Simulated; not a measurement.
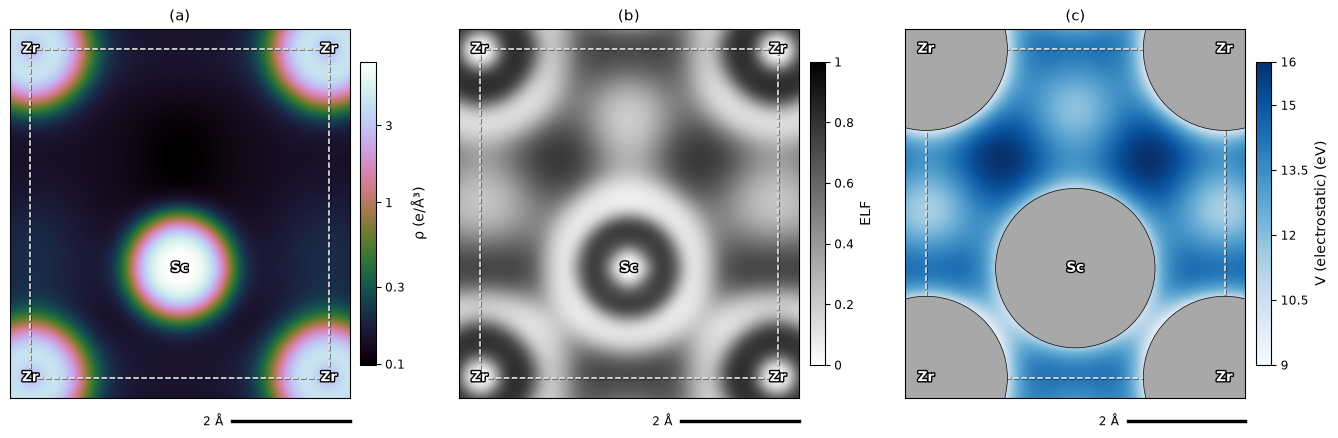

The picture shows: ZrSc. (a) valence pseudo-density; (b) ELF; (c) electrostatic potential energy of an electron on the (110) plane of the conventional cell. Grey discs cover the atomic cores in the potential map.

Space group P-6m2; a structure from a database of computed crystals, not necessarily the ambient phase; computed without spin polarisation.

All numbers below come from an electronic-structure code, DFT PBEsol, scalar-relativistic, plane waves, PAW.

The calculation's input:

```
crystal:
  lattice:
    - [3.2239659491, 0.0, 0.0]
    - [-1.6119829745, 2.7920364128, 0.0]
    - [0.0, 0.0, 5.0753427768]
  atoms:
    - { symbol: Zr, position: [0.6666666667, 0.3333333333, 0.0] }
    - { symbol: Sc, position: [0.0, 0.0, 0.5] }
basis:
  ecutwfc: 520.0
kpoints:
  mp_grid: { grid: [18, 18, 10] }
hamiltonian:
  xc: pbesol
scf:
  occupations: { method: gaussian, width: 0.15 }
output:
  forces: true
  stress: true
  eigenvalues: true
  write_density: true
  write_potential: true
  elf: true
  volumetric_format: npy
```

Run with:

```sh
dft run input.yaml --threads 1 --pin off --max-ram 2048MiB --backend cpu --events-out ev --progress --plain --runs-dir out
```

Below, planes, directions and counts refer to the conventional cell (a = 3.22 Å, b = 3.22 Å, c = 5.08 Å, α = 90.00°, β = 90.00°, γ = 120.00°).

> Interpret the plot.

- The plane passes through Zr and Sc nuclei.
- Zr–Sc (3.15 Å): the density is about 0.15 e/Å³ at the midpoint; the ELF is about 0.20 at the midpoint: no shared electron pair shows on this line.
- Between the atoms the lowest density in this plane is 0.1 e/Å³.
- The ELF has a maximum of about 0.75 in the space between the atoms, 2.2 Å from six Sc and Zr atoms, on no atom or two-centre bond.
- The features right at Zr and Sc lie inside the PAW spheres, where the map follows smoothed inner orbitals and isn't to be read closely.
- Outside the cores the potential energy rises away from the atoms and is highest about 2.2 Å from the nearest atoms; its zero is arbitrary.

The PBEsol single point behind this (2 atoms in its input) took 11 s (wall time) on one thread of Intel Xeon 6975P-C (Granite Rapids). The host was shared, so the time is rough. The program was a development build.
